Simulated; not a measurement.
# Phonons of ScS (Fm-3m) against volume, part 2 of 2

Wanted: mode Grüneisen parameters of ScS (Fm-3m).

DFT PBEsol, scalar-relativistic, plane waves, PAW; PAW set soft_1.

So far, highest frequency on the path or at a solved wavevector (cm⁻¹): step 2 (response at finite wavevector) 338; step 4 (phonons at the other volume, volume ratio 0.97) 359.

The database entry behind the starting cell differs from later determinations by our own check (about 0.5 % short, Sc-poor sample), so it need not match the best structure at ambient conditions.

### 5. Relaxing at another volume, volume ratio 1.03

The volume is scaled by 1.03 and held; symmetry leaves nothing to relax, so this is a single point. The modes can then be followed against volume.

input.yaml reads:

```yaml
crystal:
  lattice:
    - [0.0, 2.5987361702, 2.5987361702]
    - [2.5987361702, 0.0, 2.5987361702]
    - [2.5987361702, 2.5987361702, 0.0]
  atoms:
    - { symbol: Sc, position: [0.5, 0.5, 0.5] }
    - { symbol: S, position: [0.0, 0.0, 0.0] }
kpoints:
  mp_grid: { grid: [16, 16, 16] }
hamiltonian:
  xc: pbesol
  pseudopotentials: { kind: paw, paw: { folder: soft_1 }, xc_functional: pbe }
scf:
  occupations: { method: methfessel_paxton, width: 0.2 }
output:
  forces: true
  stress: true
  eigenvalues: true
```

The run is started by

```
dft run input.yaml --threads 4 --pin off --max-ram 10240MiB --backend cpu --events-out ev --progress --plain --runs-dir out
```

Numbers of over 12 decimals in the logs are rounded to 6 here.

What it wrote:

```text
[...]
Crystal: 2 atoms, lattice volume = 35.101 Å³
Basis set: ecut = 420 eV, 701 PW (Γ), exchange–correlation on 50×50×50 points (8 copies of the dense FFT grid, shifted against one another)
Bands: 13, of which v1, the nominal top of the filled ones, is band 9 counted from 1 (8 counted from 0)
Symmetry: 48 space group operations
[...]
k-points: 145 of 4096
[...]
k-point 0: bands = [... 5 lower, 9.0643, 9.0643, 9.0643, 11.7012, 11.7012, 11.7012, 12.2026, 12.2026, ... 4 higher]
  k-point 1: bands = [... 5 lower, 8.7687, 8.9197, 8.9197, 11.7767, 11.7767, 11.7933, 12.3875, 12.3875, ... 4 higher]
  k-point 2: bands = [... 5 lower, 8.0754, 8.5790, 8.5790, 11.9604, 11.9604, 11.9618, 12.8852, 12.8852, ... 4 higher]
  k-point 144: bands = [... 5 lower, 6.2848, 6.2848, 6.6464, 12.7993, 12.7993, 13.9135, 14.3089, 14.3299, ... 4 higher]
[key lines of the parts left out:]
SCF converged after 7 iterations
Free energy (F): -3000.272612 eV
Fermi energy:    12.034889 eV
P = ⅓ Tr σ = -3.0602 GPa (-30.602 kbar)
```

Wall time 1.9 s (4 threads of Intel Xeon Platinum 8259CL at 2.50GHz (Skylake/Cascade Lake), shared host); peak memory 0.43 GiB; 6.5 s of CPU time.

This step gave:

```
pressure        : -3.060 GPa
volume per atom : 17.55 Å³
```

The run ends at a pressure of -3.06 GPa.

### 6. Phonons at the other volume, volume ratio 1.03

The phonons are repeated at this volume on the same k and q meshes.

input.yaml: that of step 5 with these lines changed.

```diff
@@ -16,4 +16,11 @@
 output:
-  forces: true
-  stress: true
   eigenvalues: true
+phonons:
+  method: dfpt
+  qmesh: [4, 4, 4]
+  temperatures: { t_max: 1000, t_step: 50 }
+  qpath:
+    path:
+      - [[0.0, 0.0, 0.0], [0.5, 0.0, 0.5], [0.625, 0.25, 0.625]]
+      - [[0.375, 0.375, 0.75], [0.0, 0.0, 0.0], [0.5, 0.5, 0.5], [0.5, 0.25, 0.75], [0.5, 0.0, 0.5]]
+    npoints: 10
```

What it wrote:

```text
[...]
Crystal: 2 atoms, lattice volume = 35.101 Å³
Basis set: ecut = 420 eV, 701 PW (Γ), exchange–correlation on 50×50×50 points (8 copies of the dense FFT grid, shifted against one another)
Bands: 13, of which v1, the nominal top of the filled ones, is band 9 counted from 1 (8 counted from 0)
Symmetry: 48 space group operations
k-points: 145 of 4096
[...]
k-point 144: bands = [... 5 lower, 6.2848, 6.2848, 6.6464, 12.7993, 12.7993, 13.9135, 14.3089, 14.3299, ... 4 higher]
[...]
ASR residual: 9.423e-5 → 0.000e0 eV/Å²; symmetrization residual: 1.795e-6 eV/Å²
  ASR residual per site (eV/Å²): 8.41e-5 9.42e-5
  Γ frequencies (cm⁻¹): 0.00 0.00 0.00 307.04 307.04 307.04
--- Phonons (arbitrary-q DFPT): 8 irreducible q on the 4×4×4 mesh ---
[...]
interpolated dispersion: 62 rows × 6 modes
[...]
[key lines of the parts left out:]
SCF converged after 8 iterations
Free energy (F): -3000.272612 eV
Fermi energy:    12.034896 eV
```

Wall time 6.5 min (4 threads); peak memory 4.9 GiB.

Numbers from this step:

```
sum-rule residual before enforcement                       : 9.42e-5 eV/Å²
highest frequency on the path or at a solved wavevector    : 317.5 cm⁻¹
mean frequency                                             : 214.9 cm⁻¹
Debye temperature (second moment)                          : 429 K
logarithmic mean frequency                                 : 196.1 cm⁻¹
highest optical mode at the zone centre (no LO-TO term)    : 307.0 cm⁻¹
lowest optical zone-centre mode                            : 307.0 cm⁻¹
lowest mode on the q mesh (acoustic modes at Γ apart)      : 60.07 cm⁻¹
zero-point energy per atom                                 : 39.96 meV
heat capacity at 300 K                                     : 22.60 J/(mol atoms K)
vibrational entropy at 300 K                               : 27.69 J/(mol atoms K)
edges of the widest gap between branches, on path and mesh : 177.1, 269.7 cm⁻¹
```

Frequencies (cm⁻¹) solved at each irreducible wavevector; negative means imaginary. Frequencies by wavevector, by row:

```csv
q in reciprocal lattice units,star,mode 1,mode 2,mode 3,mode 4,mode 5,mode 6
0 0 0,1,0,0,0,307,307,307
0 0 0.25,8,119,119,150.8,299.3,299.3,303.3
0 0 -0.5,4,60.1,177.1,177.1,269.7,269.7,307.3
0 0.25 0.25,6,90.5,90.5,168.7,285.5,307.7,307.7
0 0.25 -0.5,24,114.4,144.2,149.6,296.4,297.2,307
0 0.25 -0.25,12,118,136.9,166.4,272.4,294,307.2
0 -0.5 -0.5,3,113.8,113.8,121.2,305.9,305.9,317.5
0.25 -0.5 -0.25,6,126.5,126.5,138.2,279.5,310.1,310.1
```

The highest optical mode at the zone centre (no LO-TO term) is 307.0 cm⁻¹, -19.1 cm⁻¹ against the base run.

### 7. Grüneisen parameters

The Grüneisen parameter of a mode is minus the logarithmic change of its frequency with volume, −d ln ω / d ln V; weighted by heat capacity it gives the expansion.

Numbers from this step:

| Item | Value |
| --- | --- |
| bulk modulus | 110.8 GPa |

The phonon branches at the labelled points (cm⁻¹):

```csv
point,branch 1,branch 2,branch 3,branch 4,branch 5,branch 6
Γ,0,0,0,326,326,326
X,116,116,124,326,326,338
U,112,147,152,314,318,332
jump to K,112,147,152,314,318,332
Γ,0,0,0,326,326,326
L,87,190,190,284,284,322
W,129,129,153,294,330,330
X,116,116,124,326,326,338
```

The same for volume x 0.97:

```csv
point,branch 1,branch 2,branch 3,branch 4,branch 5,branch 6
Γ,0,0,0,346,346,346
X,118,118,127,347,347,359
U,114,154,160,332,337,353
K,114,154,160,332,337,353
Γ,0,0,0,346,346,346
L,110,202,202,298,298,337
W,131,131,168,308,352,352
X,118,118,127,347,347,359
```

The same for volume x 1.03:

```csv
point,branch 1,branch 2,branch 3,branch 4,branch 5,branch 6
Γ,0,0,0,307,307,307
X,114,114,121,306,306,318
U,110,140,144,296,300,312
K,110,140,144,296,300,312
Γ,0,0,0,307,307,307
L,60,177,177,270,270,307
W,126,126,138,280,310,310
X,114,114,121,306,306,318
```

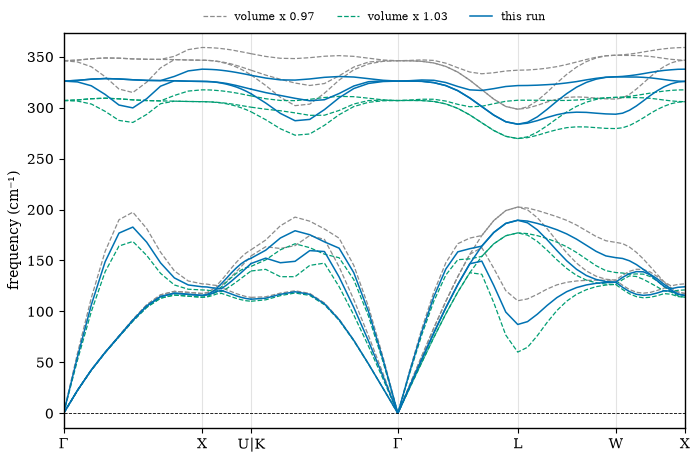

Phonon branches along the path; dashed: volume x 0.97 and volume x 1.03.

Mode Grueneisen parameter -dln(w)/dln(V), modes matched by rank; at Γ the acoustic branches take the value of a neighbouring point of the path. Mode grüneisen parameters along the path, in :

```csv
point,branch 1,branch 2,branch 3,branch 4,branch 5,branch 6
Γ,0.07,0.07,2.04,2.00,2.00,2.00
X,0.53,0.53,0.81,2.08,2.08,2.05
U,0.57,1.68,1.78,1.92,1.90,2.08
jump to K,0.57,1.68,1.78,1.92,1.90,2.08
Γ,0.07,2.40,1.49,2.00,2.00,2.00
L,10.15,2.23,2.23,1.69,1.69,1.53
W,0.54,0.54,3.23,1.64,2.09,2.09
X,0.53,0.53,0.81,2.08,2.08,2.05
```

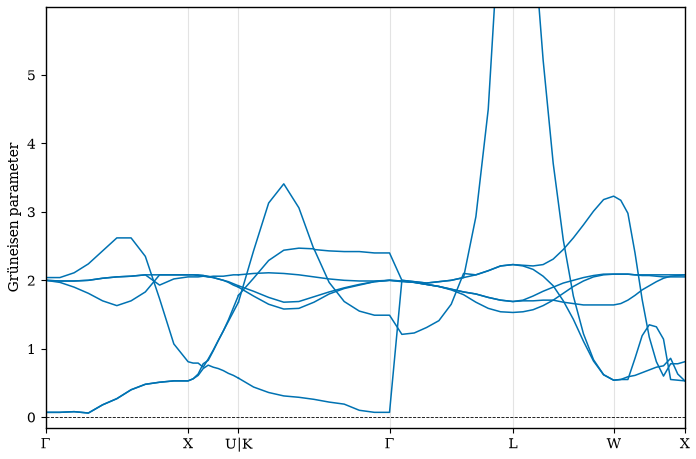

Mode grüneisen parameters along the path.

(dS/dlnV)/C_V. The thermodynamic Grueneisen parameter by temperature:

```csv
temperature (K),thermodynamic Grueneisen parameter
50,1.70
100,1.80
150,1.83
200,1.84
250,1.84
300,1.84
350,1.84
400,1.84
450,1.85
500,1.85
550,1.85
600,1.85
650,1.85
700,1.85
750,1.85
800,1.85
850,1.85
900,1.85
950,1.85
1000,1.85
```

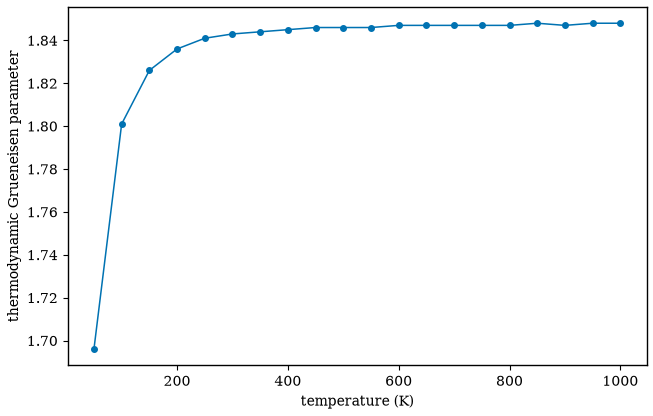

Thermodynamic Grueneisen parameter, plotted against temperature.

Gamma C_V/(B V) at the static volume. The volume expansion by temperature:

```csv
temperature (K),volume expansion (1e-6/K)
50,6.08
100,18.7
150,27.1
200,31.8
250,34.6
300,36.2
350,37.3
400,38
450,38.5
500,38.9
550,39.2
600,39.4
650,39.5
700,39.7
750,39.8
800,39.9
850,40.0
900,40.0
950,40.1
1000,40.1
```

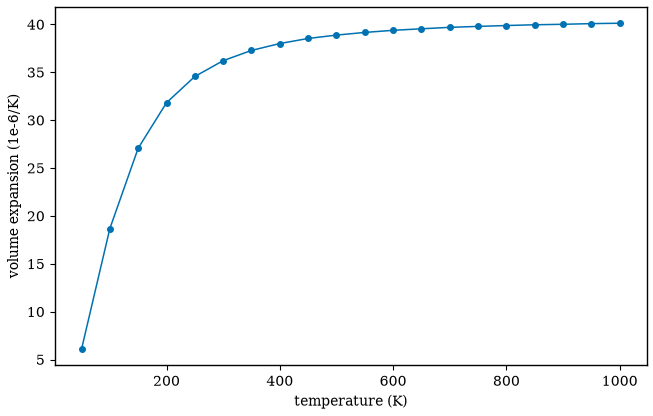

Volume expansion against temperature.

### 8. Outcome

| Property | Result |
| --- | --- |
| bulk modulus | 111 GPa |
| thermodynamic Grüneisen parameter at 300 K | 1.843 |
| volume expansion at 300 K, estimated | 36.21 × 10⁻⁶ K⁻¹ |

In words: By this estimate the volume grows by 36.2 × 10⁻⁶ per kelvin at 300 K. The highest optical mode at Γ goes from 346 to 307 cm⁻¹ as the cell grows, a Grüneisen parameter of 1.99. Mode parameters on the path run from 0.06 to 10, with a median of 1.9. Branches are matched by rank, so values near crossings are rough. The expansion is the Grüneisen estimate at the static volume, with the static bulk modulus. With no gap, or one that is small against the smearing, the frequencies hang on the k mesh and the smearing, most of all near Kohn anomalies. The phonon runs are without spin polarisation, although the cell has an odd electron count. The PAW files were made for PBE and serve the other functionals too.

[Logs are printed without paths, hosts, clocks, repeated set-up lines and the standing remarks that a program may print on its own settings, such as how far it seeks lower states.]

[Hosts, paths, dates, database ids (printed as entryN), source tags and the programs' standing remarks are cut or masked in the printed files.]
